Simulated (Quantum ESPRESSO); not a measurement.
# Near-edge structure at the Ti K edge of TiCl3 (P-31m), part 2 of 4

What does one-electron theory with a core hole give for the Ti K edge of TiCl3 (P-31m)?

Quantum ESPRESSO 7.5; X-ray absorption near-edge structure, plane-wave PAW PBEsol, one-electron final states by a Lanczos continued fraction.

So far. Step 2 (Ground state of the crystal): The mesh shows no gap, so the system is treated as a metal and the core electron is put at the Fermi level (neutral cell). Step 3 (Spectrum without a core hole, Ti atom 1): Main maxima below 30 eV (height): 9.5 eV (2.39), 19.5 eV (1.63), 21.2 eV (1.56), 25.5 eV (1.35), 27.9 eV (1.60) and 29.2 eV (1.56). A K edge sees empty p states.

**6. The atom with a core hole**

Level of this step: all-electron atom with a core hole and its PAW potential, PBEsol, scalar-relativistic (Quantum ESPRESSO).

The final state has one core electron fewer, so a PAW data set is made for an atom with that hole.

The input, Ti.pbesol-nx-kjpaw-1sch.ld1.in:

```
&input
   title='Ti', zed=22., rel=1, iswitch=3, dft='PBESOL',
   config='1s1 2s2 2p6 3s2 3p6 4s2 4p0 3d3'
/
&inputp
   file_pseudopw='Ti.pbesol-nx-kjpaw-1sch.UPF', author='',
   lpaw=.true.,
   pseudotype=3,
   lloc=-1,
   rcloc=2.55,
   which_augfun='PSQ',
   rmatch_augfun_nc=.true.,
   nlcc=.true.,
   new_core_ps=.true.,
   rcore=1.3,
   tm=.true.,
   zval=5,
   lgipaw_reconstruction=.true., use_paw_as_gipaw=.true.
/
6
4S  1  0  2.00  0.00  2.00  2.75  0.0
4S  1  0  0.00  3.00  2.00  2.75  0.0
4P  2  1  0.00  0.00  2.00  2.75  0.0
4P  2  1  0.00  3.00  2.00  2.75  0.0
3D  3  2  3.00  0.00  1.20  2.30  0.0
3D  3  2  0.00  0.30  1.20  2.30  0.0
```

Run with:

```console
ld1.x < Ti.pbesol-nx-kjpaw-1sch.ld1.in > Ti.pbesol-nx-kjpaw-1sch.ld1.out
```

Log:

```text
     [... banner and references ...]
PAW data will be used for GIPAW calculation
     --------------------------- All-electron run ----------------------------

     Ti
     scalar relativistic calculation

     atomic number is 22.00
     dft =PBESOL   lsd =0 sic =0 latt =0  beta=0.20 tr2=1.0E-14
     Exchange-correlation= PBESOL
                           (   1   4  10   8   0   0   0)
     mesh =1177 r(mesh) = 100.37945 a.u. xmin = -7.00 dx = 0.01250
     1 Ry =  13.60569312 eV, c = 137.03599908

     n l     nl                  e(Ry)          e(Ha)          e(eV)
     1 0     1S 1( 1.00)      -375.2499      -187.6250     -5105.5354
     2 0     2S 1( 2.00)       -42.9929       -21.4965      -584.9488
     2 1     2P 1( 6.00)       -36.9039       -18.4519      -502.1028
[...]
final scf error:  7.9E-15 reached in  34 iterations

     Etot =   -1339.233061 Ry,    -669.616530 Ha,  -18221.194045 eV

     Ekin =    1348.218736 Ry,     674.109368 Ha,   18343.450390 eV
     Encl =   -3264.281020 Ry,   -1632.140510 Ha,  -44412.805822 eV
     Eh   =     647.016549 Ry,     323.508274 Ha,    8803.108610 eV
     Exc  =     -70.187326 Ry,     -35.093663 Ha,    -954.947223 eV

     normalization and overlap integrals

     s(1S/1S) =  1.000000  <r> =   0.0687  <r2> =    0.0063  r(max) =   0.0449
     s(1S/2S) = -0.002294
     s(1S/3S) = -0.000832
     s(1S/4S) = -0.000221
     s(2S/2S) =  1.000000  <r> =   0.3142  <r2> =    0.1166  r(max) =   0.2616
[...]
s(2P/2P) =  1.000000  <r> =   0.2753  <r2> =    0.0933  r(max) =   0.2089
     s(2P/3P) = -0.000379
     s(2P/4P) = -0.000073
     s(3S/3S) =  1.000000  <r> =   0.9642  <r2> =    1.0732  r(max) =   0.8365
[...]
Ekin =    1348.218736 Ry,     674.109368 Ha,   18343.450390 eV
     Encl =   -3264.281020 Ry,   -1632.140510 Ha,  -44412.805822 eV
     Eh   =     647.016549 Ry,     323.508274 Ha,    8803.108610 eV
     Exc  =     -70.187326 Ry,     -35.093663 Ha,    -954.947223 eV

     normalization and overlap integrals

[...]
s(2S/4S) = -0.000124
     s(2P/2P) =  1.000000  <r> =   0.2753  <r2> =    0.0933  r(max) =   0.2089
     s(2P/3P) = -0.000379
     s(2P/4P) = -0.000073
     s(3S/3S) =  1.000000  <r> =   0.9642  <r2> =    1.0732  r(max) =   0.8365
     s(3S/4S) = -0.000070
     s(3P/3P) =  1.000000  <r> =   1.0188  <r2> =    1.2243  r(max) =   0.8470
     s(3P/4P) = -0.000043
     s(4S/4S) =  1.000000  <r> =   3.3909  <r2> =   13.2806  r(max) =   2.8122
     s(4P/4P) =  1.000000  <r> =   4.6492  <r2> =   25.6325  r(max) =   3.6563
     s(3D/3D) =  1.000000  <r> =   1.4284  <r2> =    2.7640  r(max) =   0.8904

     ------------------------ End of All-electron run ------------------------

     ---------------------- Testing the pseudopotential ----------------------

     Ti
     scalar relativistic calculation

     atomic number is 22.00   valence charge is  5.00
     dft = SLA  PW   PSX  PSC   lsd =0 sic =0 latt =0  beta=0.20 tr2=1.0E-14
     mesh =1177 r(mesh) = 100.37945 xmin = -7.00 dx = 0.01250

     n l     nl             e AE (Ry)        e PS (Ry)    De AE-PS (Ry)
[...]
2 1     4P   1( 0.00)       -0.10859       -0.10859       -0.00000
     3 2     3D   1( 3.00)       -0.40361       -0.40361        0.00000

     eps = 3.6E-18  iter =  4

     Etot =   -1339.233061 Ry,    -669.616530 Ha,  -18221.194045 eV
     Etotps =   -77.014915 Ry,     -38.507457 Ha,   -1047.841295 eV

     Ekin =      31.064069 Ry,      15.532034 Ha,     422.648189 eV
     Encl =     -48.927781 Ry,     -24.463890 Ha,    -665.696372 eV
     Ehrt =      11.036122 Ry,       5.518061 Ha,     150.154092 eV
     Ecxc =     -70.187325 Ry,     -35.093662 Ha,    -954.947204 eV
     (Ecc =     -16.411763 Ry,      -8.205882 Ha,    -223.293415 eV)

     ---------------------- End of pseudopotential test ----------------------
```

Wall time 0.94 s (1 MPI rank of Intel Xeon at 2.60GHz (Ice Lake), shared host); peak memory 0.12 GiB.

Removing the core electron and adding it to the valence shell costs the free atom 4979.2 eV.

**7. Cell with XCH, Ti atom 1**

The holes are 6.1 Å apart. The excited electron is kept in the cell, where it fills the lowest empty states and screens the hole.

The input, scf.in:

```
&control
   calculation='scf', prefix='x', pseudo_dir='../pp', outdir='tmp', tprnfor=.true.
/
&system
   ibrav=0, nat=8, ntyp=3, nbnd=32
   ecutwfc=45, ecutrho=310
   occupations='smearing', smearing='mv', degauss=0.015
/
&electrons
   conv_thr=8.0e-08, electron_maxstep=120
   mixing_beta=0.5
/
ATOMIC_SPECIES
Ti0 1.0 Ti.pbesol-nx-kjpaw-1sch.UPF
Ti 1.0 Ti.pbesol-nx-kjpaw.UPF
Cl 1.0 Cl.pbesol-nl-kjpaw.UPF
CELL_PARAMETERS angstrom
  3.06923837 -5.31607679 0.00000000
  -3.06923837 -5.31607679 0.00000000
  0.00000000 0.00000000 -6.35003800
ATOMIC_POSITIONS crystal
Ti0  0.66666667 0.66666667 0.00000000
Ti   0.33333333 0.33333333 0.00000000
Cl   0.35695999 0.00000000 0.77807100
Cl   0.64304001 0.35695999 0.77807100
Cl   0.35695999 0.64304001 0.22192900
Cl   0.64304001 0.00000000 0.22192900
Cl   0.00000000 0.64304001 0.77807100
Cl   0.00000000 0.35695999 0.22192900
K_POINTS automatic
5 5 4 0 0 0
```

Run with:

```console
OMP_NUM_THREADS=1 mpirun --oversubscribe --bind-to none -np 4 pw.x -nk 4 -in scf.in > scf.out
```

Log:

```text
     [... banner and references ...]
[banner, memory and clock lines left out]
using ibrav=0 with symmetry is DISCOURAGED, use correct ibrav instead

     G-vector sticks info

     bravais-lattice index     =            0
     lattice parameter (alat)  =      11.6000  a.u.
     unit-cell volume          =    1398.3787 (a.u.)^3
     number of atoms/cell      =            8
     number of atomic types    =            3
     number of electrons       =        51.00
     number of Kohn-Sham states=           32
     kinetic-energy cutoff     =      45.0000  Ry
     charge density cutoff     =     310.0000  Ry
     scf convergence threshold =      8.0E-08
     mixing beta               =       0.5000
     number of iterations used =            8  plain     mixing
     Exchange-correlation= SLA  PW   PSX  PSC
                           (   1   4  10   8   0   0   0)

     celldm(1)=  11.600040  celldm(2)=   0.000000  celldm(3)=   0.000000
     celldm(4)=   0.000000  celldm(5)=   0.000000  celldm(6)=   0.000000

     crystal axes: (cart. coord. in units of alat)
               a(1) = (   0.500000  -0.866025   0.000000 )
               a(2) = (  -0.500000  -0.866025   0.000000 )
               a(3) = (   0.000000   0.000000  -1.034465 )

     reciprocal axes: (cart. coord. in units 2 pi/alat)
               b(1) = (  1.000000 -0.577350  0.000000 )
               b(2) = ( -1.000000 -0.577350 -0.000000 )
               b(3) = (  0.000000 -0.000000 -0.966683 )

     PseudoPot. #1 for Ti:     Pseudo is Projector augmented-wave + core cor, Zval =  5.0

     PseudoPot. #2 for Ti:     Pseudo is Projector augmented-wave + core cor, Zval =  4.0

[...]
total energy              =    -631.62561731 Ry
     estimated scf accuracy    <       0.00000047 Ry

     iteration # 14     ecut=    45.00 Ry     beta= 0.50
     Davidson diagonalization with overlap
     ethr =  9.25E-10,  avg # of iterations =  5.2

     End of self-consistent calculation

          k = 0.0000-0.0000 0.0000 (  7153 PWs)   bands (ev):

   -13.0604 -12.3706 -12.2218 -12.2218 -12.1585 -12.1585  -2.5222  -2.4330
    -1.7399  -1.7399  -1.6652  -1.6652  -1.3713  -1.2342  -1.2342  -0.8108
    -0.6230  -0.6230  -0.0671   0.2790   0.2790   0.4838   0.7008   0.7008
     3.4020   3.4178   3.4178   3.6330   3.7704   3.7704   4.8679   4.8679

     [... bands of 16 further k-points ...]

     the Fermi energy is     3.3619 ev

!    total energy              =    -631.62561744 Ry
     total all-electron energy =     -8576.156698 Ry
     estimated scf accuracy    <       0.00000008 Ry
     smearing contrib. (-TS)   =      -0.00988055 Ry
     internal energy E=F+TS    =    -631.61573690 Ry

     The total energy is F=E-TS. E is the sum of the following terms:
     one-electron contribution =     -43.80012728 Ry
     hartree contribution      =      47.29054785 Ry
     xc contribution           =     -83.30257943 Ry
     ewald contribution        =    -152.98014281 Ry
     one-center paw contrib.   =    -398.82343523 Ry

     convergence has been achieved in  14 iterations

     Forces acting on atoms (cartesian axes, Ry/au):

     atom    1 type  1   force =    -0.00000000   -0.00000000    0.00000000
     atom    2 type  2   force =     0.00000000   -0.00000000    0.00000000
     atom    3 type  3   force =     0.00711153   -0.00500874   -0.01791957
[...]
atom    7 type  3   force =     0.00078193    0.00866313   -0.01791957
     atom    8 type  3   force =    -0.00711153   -0.00500874    0.01791957

     Total force =     0.048792     Total SCF correction =     0.000441

     XML data file, charge density, pseudopotentials, collected wavefunctions
```

The job ended after 39 s (4 MPI ranks; peak memory 0.26 GiB; 2.6 min of CPU time).

Energy with the hole: -116684.556 eV, cores included.

**8. Spectrum with XCH, Ti atom 1**

The Lanczos recursion gives the spectrum without computing empty bands; each polarisation needs a run of its own on the full k mesh. xe0 is set between filled and empty states, and states below it are cut, here at the Fermi level, which holds the excited electron. The file of filecore holds the core orbital, taken from the hole-free data set.

The input, xspectra.in:

```
&input_xspectra
   calculation='xanes_dipole', edge='K'
   prefix='x', outdir='tmp', xiabs=1, xe0=3.3619
   xonly_plot=.false., x_save_file='xanes.sav'
   xniter=3000, xcheck_conv=20, xerror=0.005
   xcoordcrys=.false., xepsilon(1)=1, xepsilon(2)=0, xepsilon(3)=0
/
&plot
   xnepoint=413, xemin=-10, xemax=45, terminator=.true., cut_occ_states=.true.
   xgamma=0.4
/
&pseudos
   filecore='../Ti.wfc'
/
&cut_occ
   cut_desmooth=0.1, cut_stepl=0.05, cut_stepu=0.05, cut_ierror=1e-5
/
5 5 4 0 0 0
```

xspectra_1.in, as its differences from xspectra.in of step 8:

```diff
@@ -5,3 +5,3 @@
    xniter=3000, xcheck_conv=20, xerror=0.005
-   xcoordcrys=.false., xepsilon(1)=1, xepsilon(2)=0, xepsilon(3)=0
+   xcoordcrys=.false., xepsilon(1)=0, xepsilon(2)=0, xepsilon(3)=1
 /
```

Run with:

```console
OMP_NUM_THREADS=1 mpirun --oversubscribe --bind-to none -np 4 xspectra.x -nk 4 -in xspectra.in > xspectra.out
```

Log:

```text
     [... banner and references ...]
Reading input_file

     calculation: xanes_dipole

     xepsilon  [cartesian coordinates]:   1.000000   0.000000   0.000000

     xonly_plot: FALSE
        => complete calculation: Lanczos + spectrum plot

     filecore (core-wavefunction file): ../Ti.wfc

     main plot parameters:
        cut_occ_states: TRUE
        gamma_mode:  constant
        -> using xgamma [eV]:  0.40
        xemin [eV]: -10.00
        xemax [eV]:  45.00
        xnepoint:  413
        xe0 [eV]:   3.361900 (energy zero read in input file)

     WARNING: variable ef_r is obsolete

                      Reading SCF save directory: x.save

     tmp/x.save/

     Exchange-correlation= PBESOL
                           (   1   4  10   8   0   0   0)

     G-vector sticks info

                           Getting the Fermi energy

     From SCF save directory:
        ehomo [eV]:    3.7199 (highest occupied level)
        elumo [eV]:    3.7305 (lowest occupied level)
        ef    [eV]:    3.7199

     -> ef (in eV) will be written in x_save_file

                           Energy zero of the spectrum

     -> ef will NOT be used as energy zero of the spectrum
       (because xe0 read in input file)

     G-vector sticks info

     bravais-lattice index     =            0
     lattice parameter (alat)  =      11.6000  a.u.
     unit-cell volume          =    1398.3787 (a.u.)^3
     number of atoms/cell      =            8
     number of atomic types    =            3
     number of electrons       =        51.00
     number of Kohn-Sham states=           32
     kinetic-energy cutoff     =      45.0000  Ry
     charge density cutoff     =     310.0000  Ry
     Exchange-correlation= PBESOL
                           (   1   4  10   8   0   0   0)

     celldm(1)=  11.600040  celldm(2)=   0.000000  celldm(3)=   0.000000
     celldm(4)=   0.000000  celldm(5)=   0.000000  celldm(6)=   0.000000

     crystal axes: (cart. coord. in units of alat)
               a(1) = (   0.500000  -0.866025   0.000000 )
               a(2) = (  -0.500000  -0.866025   0.000000 )
               a(3) = (   0.000000   0.000000  -1.034465 )

     reciprocal axes: (cart. coord. in units 2 pi/alat)
               b(1) = (  1.000000 -0.577350  0.000000 )
               b(2) = ( -1.000000 -0.577350 -0.000000 )
               b(3) = (  0.000000 -0.000000 -0.966683 )

     PseudoPot. #1 for Ti:     Pseudo is Projector augmented-wave + core cor, Zval =  5.0

     PseudoPot. #2 for Ti:     Pseudo is Projector augmented-wave + core cor, Zval =  4.0

     PseudoPot. #3 for Cl:     Pseudo is Projector augmented-wave + core cor, Zval =  7.0

     atomic species   valence    mass     pseudopotential
     Ti0               5.00     1.00000     Ti( 1.00)
     Ti                4.00     1.00000     Ti( 1.00)
     Cl                7.00     1.00000     Cl( 1.00)

      6 Sym. Ops. (no inversion) found

   Cartesian axes

     site n.     atom                  positions (alat units)
         1        Ti0    tau(   1) = (   0.0000000  -1.1547005   0.0000000  )
         2        Ti     tau(   2) = (   0.0000000  -0.5773503   0.0000000  )
         3        Cl     tau(   3) = (   0.1784800  -0.3091364  -0.8048870  )
         4        Cl     tau(   4) = (   0.1430400  -0.8660254  -0.8048870  )
         5        Cl     tau(   5) = (  -0.1430400  -0.8660254  -0.2295777  )
         6        Cl     tau(   6) = (   0.3215200  -0.5568890  -0.2295777  )
         7        Cl     tau(   7) = (  -0.3215200  -0.5568890  -0.8048870  )
         8        Cl     tau(   8) = (  -0.1784800  -0.3091364  -0.2295777  )

     number of k points=   100  Marzari-Vanderbilt smearing, width (Ry)=  0.0150

     Number of k-points >= 100: set verbosity='high' to print them.

     Dense  grid:   128959 G-vectors     FFT dimensions: (  72,  72,  72)

     Smooth grid:    57021 G-vectors     FFT dimensions: (  50,  50,  54)

     The potential is recalculated from file :
     tmp/x.save/charge-density

     Starting wfcs are   42 atomic wfcs
     Checking if some PAW data can be deallocated...

               Reading core wavefunction file for the absorbing atom

     ../Ti.wfc successfully read

                              Attributing the PAW radii
                     for the absorbing atom [units: Bohr radius]

        PAW proj 1: r_paw(l= 0)= 4.12  (1.5*r_cut)
        PAW proj 2: r_paw(l= 0)= 4.12  (1.5*r_cut)
        PAW proj 3: r_paw(l= 1)= 4.12  (1.5*r_cut)
        PAW proj 4: r_paw(l= 1)= 4.12  (1.5*r_cut)
        PAW proj 5: r_paw(l= 2)= 3.45  (1.5*r_cut)
        PAW proj 6: r_paw(l= 2)= 3.45  (1.5*r_cut)

        NB: The calculation will not necessary use all these r_paw values.
            - For a edge in the electric-dipole approximation,
              only the r_paw(l=1) values are used.
            - For a K edge in the electric-quadrupole approximation,
              only the r_paw(l=2) values are used.

            - For a L2 or L3 edge in the electric-quadrupole approximation,

              all projectors (s, p and d) are used.

                          Starting XANES calculation
                     in the electric dipole approximation

     Method of calculation based on the Lanczos recursion algorithm
        - STEP 1: Construction of a kpoint-dependent Lanczos basis,
          in which the Hamiltonian is tridiagonal (each 'iter'
          corresponds to the calculation of one more Lanczos vector)
        - STEP 2: Calculation of the cross-section as a continued fraction
          averaged over the k-points.

     ... Begin STEP 1 ...

        Radial transition matrix element(s) used in the calculation of the
        initial vector of the Lanczos basis (|tilde{phi}_abs> normalized)
        | For PAW proj. (l=1) #1: radial matrix element =   0.005607935
        | For PAW proj. (l=1) #2: radial matrix element =   0.009564726

NB: the    25 k-point are not all listed below because npool=  4
        |-------------------------------------------------------------
        ! k-point #     1:  ( 0.0000, -0.0000,  0.0000),  0.0200,   1
        |-------------------------------------------------------------
 okvan= T
        |   Norm of the initial Lanczos vector: 0.68895760E-02
        |   Estimated error at iter     20:   1.00515848
        |   Estimated error at iter     40:   0.52224834
        |   Estimated error at iter     60:   0.18793245
        |   Estimated error at iter     80:   0.20616357
        |   Estimated error at iter    100:   0.18181983
[...]
!   => CONVERGED at iter    460 with error=  0.00223628
        |-------------------------------------------------------------
        ! k-point #     2:  ( 0.0000, -0.0000, -0.2417),  0.0200,   1
        |-------------------------------------------------------------
 okvan= T
        |   Norm of the initial Lanczos vector: 0.68895724E-02
[...]
!   => CONVERGED at iter    480 with error=  0.00363829
        |-------------------------------------------------------------
     [... 22 further k-points ...]
        ! k-point #    25:  ( 0.0000, -0.2309,  0.0000),  0.0200,   1
        |-------------------------------------------------------------
 okvan= T
        |   Norm of the initial Lanczos vector: 0.68895717E-02
[...]
|   Estimated error at iter    440:   0.00702376
        |   Estimated error at iter    460:   0.01067944
        |   Estimated error at iter    480:   0.00690011
        !   => CONVERGED at iter    500 with error=  0.00458997

     Results of STEP 1 successfully written in x_save_file
     x_save_file name:
     ->  xanes.sav
     x_save_file version:  2

     ... End STEP 1 ...

     ... Begin STEP 2 ...

     The spectrum is calculated using the following parameters:
        xe0 [eV]:    3.3619
        the occupied states are elimintate from the spectrum
        xemin [eV]: -10.00
        xemax [eV]:  45.00
        xnepoint:  413
        constant broadening parameter [eV]:    0.400
        Core level energy [eV]:  -4966.
         (from electron binding energy of neutral atoms in X-ray data booklet)

     Cross-section successfully written in xanes.dat

     ... End STEP 2 ...

                                END JOB XSpectra
```

Wall time 2.1 min (4 MPI ranks); peak memory 0.2 GiB; 8.5 min of CPU time.

The Ti K spectrum, Ti atom 1, excited-electron core hole (neutral cell) (energy from the energy zero of the input (xe0, at the border of filled and empty states); intensity scaled to a mean of 1 over the first 20 eV; the points at xe0, where the cut of filled states can leave a spike, are interpolated; polarised curves are means over the symmetry-equivalent atoms):

```
E (eV)  isotropic  ε ⊥ c  ε ∥ c
  -2.0       0.02   0.02   0.02
  -0.5       0.03   0.04   0.03
   1.0       0.05   0.05   0.04
   2.5       0.06   0.06   0.06
   4.0       0.10   0.10   0.10
   5.5       0.42   0.45   0.36
   7.0       1.24   1.22   1.27
   8.5       1.86   1.96   1.64
  10.0       2.29   2.51   1.84
  11.5       1.06   0.95   1.28
  13.0       1.23   1.04   1.60
  14.5       1.06   1.04   1.11
  16.0       0.96   1.01   0.88
  17.5       1.18   1.19   1.14
  19.0       1.52   1.54   1.48
  20.5       1.60   1.59   1.61
  22.0       1.44   1.44   1.43
  23.5       1.21   1.35   0.93
  25.0       1.34   1.36   1.31
  26.5       1.33   1.23   1.54
  28.0       1.68   1.47   2.09
  29.5       1.59   1.69   1.38
  31.0       1.27   1.41   1.00
```

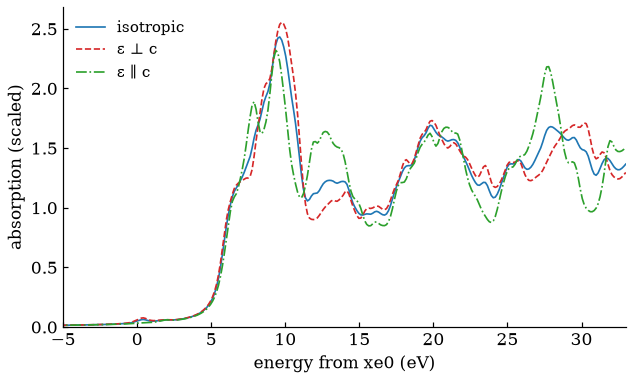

The Ti K edge, Ti atom 1, excited-electron core hole (neutral cell): main maxima at 9.6, 19.8 and 27.9 eV.

Main maxima below 30 eV (height): 9.6 eV (2.43), 13.0 eV (1.23), 19.8 eV (1.69), 25.8 eV (1.40) and 27.9 eV (1.68). A K edge sees empty p states. The first eV above the zero hold little dipole weight, as the lowest empty bands are of d character; the main edge, of 4p character, rises through 0.6 near 6 eV above the zero.

The total-energy difference is 4979.36 eV. One term is added: -22.82 eV, since the hole is spin-paired here and a spin-polarised one costs that much less in the free atom (computed apart). The photon energy is then 4956.54 eV. The tabulated edge of the element is 4966 eV. The functional leaves an error in such absolute values: in the free atom PBEsol prices this hole 6.2 eV below PBE (computed apart), and PBE is itself good to a few eV.

[end of part 2 of 4]

[Banner, clock and machine lines of the logs are left out without a mark of their own.]

[Logs are printed without paths, hosts, clocks, repeated set-up lines and the standing remarks that a program may print on its own settings, such as how far it seeks lower states.]

[Hosts, paths, dates, database ids (printed as entryN), source tags and the programs' standing remarks are cut or masked in the printed files.]

[Lists of maxima count a maximum above −3 eV only where it reaches 4 % of the highest in the window and stands out from its surroundings by 2 % of it (1.5 % where it reaches 55 %); shoulders and weaker maxima are passed over, and of the rest the first, up to two pre-edge ones and the few strongest are named.]
